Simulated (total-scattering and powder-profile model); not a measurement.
# Pair distribution function of Na₂MoO₄

Na₂MoO₄ (space group Fd3̄m, No. 227), with a = 9.109 Å. Total scattering of X-rays by this structure would give the G(r) below, computed and cut at Q = 22 Å⁻¹.

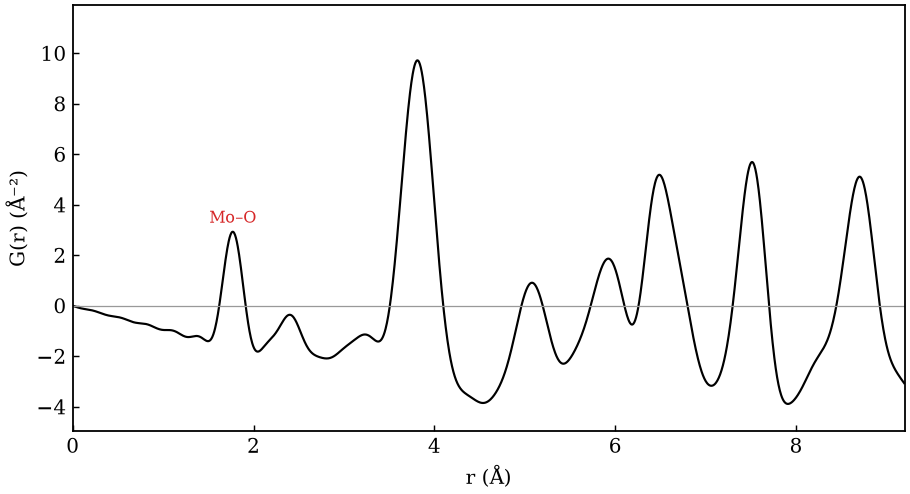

The first peak, at 1.77 Å, comes from Mo–O pairs: in the structure Mo has four O neighbours at 1.77 Å. Next come Na–O pairs at 2.40 Å. Below the first distance there are no pairs, so G(r) falls along −4πρ₀r, here with ρ₀ = 0.074 atoms/Å³; the ripples on that line and between the peaks come from the cut at Q = 22 Å⁻¹. With X-rays a pair counts by the product of its electrons: Mo–Mo weighs 28 times as much as O–O.

| pair | distance (Å) | neighbours per first atom |
| --- | --- | --- |
| Mo–O | 1.77 | 4 |
| Na–O | 2.40 | 6 |
| O–O | 2.89 | 3 |
| Na–Na | 3.22 | 6 |
| O–O | 3.23 | 6 |
| O–O | 3.55 | 3 |
| Mo–O | 3.75 | 12 |
